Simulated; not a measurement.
# Which axis? Three views of CsAgCl₂

CsAgCl₂ (space group P4/nmm, No. 129), a = 4.968 Å and c = 9.733 Å. The picture shows the structure after relaxing cell and atoms with PBEsol.

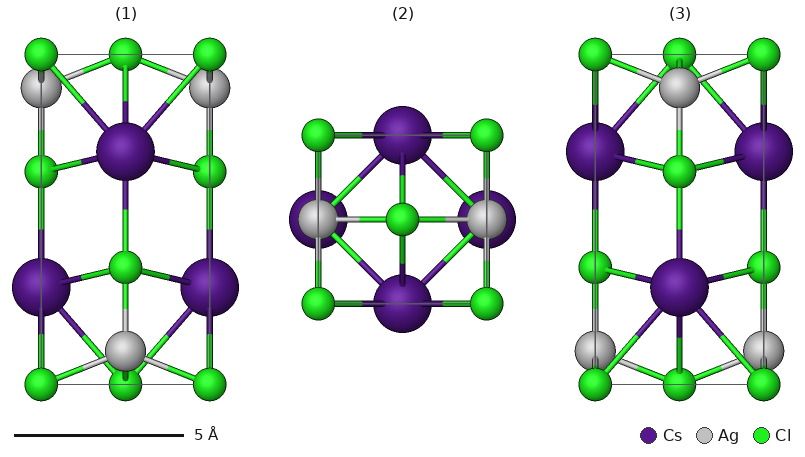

**Which panel looks down c?** Panel (2). Down c the outline of a tetragonal cell is a square, 4.97 Å on a side. The other two show rectangles of 4.97 by 9.73 Å.

Atoms that lie behind one another merge in such a view: the 22 balls drawn show at 15 places down a, 15 places down b and 9 places down c.

The run says nothing on whether this crystal structure is the stable one.

Measured cost: 50 s on 1 thread of Arm Neoverse V2, shared host (cell relaxation, PBEsol, CsAgCl2, 8 atoms, k-mesh 5×5×3, cutoff 420 eV).
